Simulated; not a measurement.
# Energies of collinear orders in CrOBr

CrOBr in the orthorhombic space group Pmmn; a = 3.232 Å, b = 3.863 Å and c = 8.360 Å. Several collinear patterns were run to self-consistency, and a Heisenberg model was made from the exchange couplings of one of them. Level: PBEsol+U, with U = 3.5 eV on Cr d.

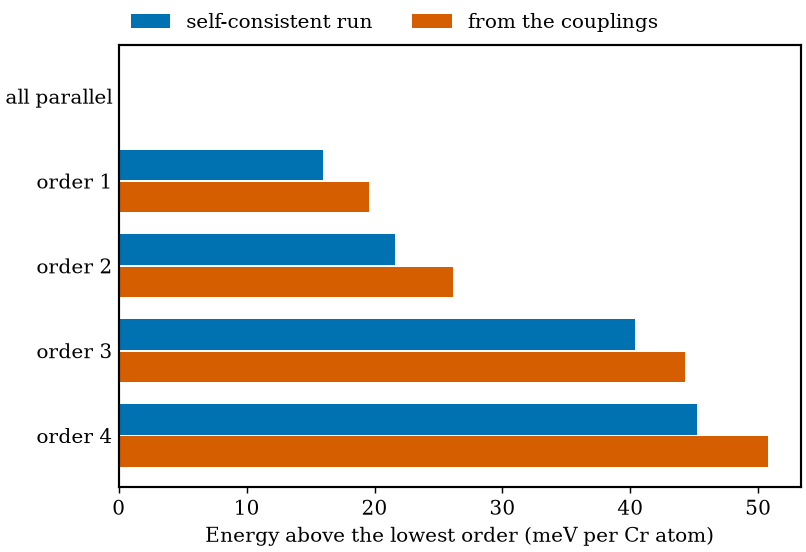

The table tells how many Cr neighbours at a given distance are antiparallel, for the strongest couplings that tell these orders apart (J in meV). Turning one neighbour from parallel to antiparallel adds 2J to the energy per atom.

| order | of 4 at 3.04 Å (J = 3.28) | of 2 at 3.23 Å (J = 1.57) | of 2 at 3.86 Å (J = 7.81) | self-consistent (meV) | from couplings (meV) |
| --- | --- | --- | --- | --- | --- |
| all parallel | 0 | 0 | 0 | 0.00 | 0.00 |
| order 1 | 2 | 2 | 0 | 16.0 | 19.6 |
| order 2 | 4 | 0 | 0 | 21.6 | 26.2 |
| order 3 | 2 | 0 | 2 | 40.4 | 44.3 |
| order 4 | 2 | 2 | 2 | 45.2 | 50.8 |

Of the five collinear orders, the one with all moments parallel is lowest. Order 4 costs the most, 45.2 meV. Other patterns weren't tried. The couplings, taken from small rotations in the lowest state, give these energies only roughly: they are off by up to 5.56 meV. Whether the real crystal orders in this way isn't compared here.

Values given without a source come from calculations.

Run times and hardware (PBEsol+U, spin-polarised, CrBrO, cutoff 420 eV), all on 4 threads of Intel Xeon Platinum 8488C (Sapphire Rapids), shared host:

| run | atoms | k-mesh | runs | wall time |
| --- | --- | --- | --- | --- |
| SCF | 6 | 10×8×4 | 2 | 14 to 19 s each |
| SCF | 12 | 5×8×4 | 1 | 22 s |
| SCF | 12 | 10×4×4 | 1 | 16 s |
| SCF | 12 | 6×8×4 | 1 | 38 s |
| SCF, exchange couplings and bands, from a saved state | 6 | 10×8×4 | 1 | 4.9 min |

Each time is that of one step. Some steps read the files of earlier runs, which need not all be listed here.
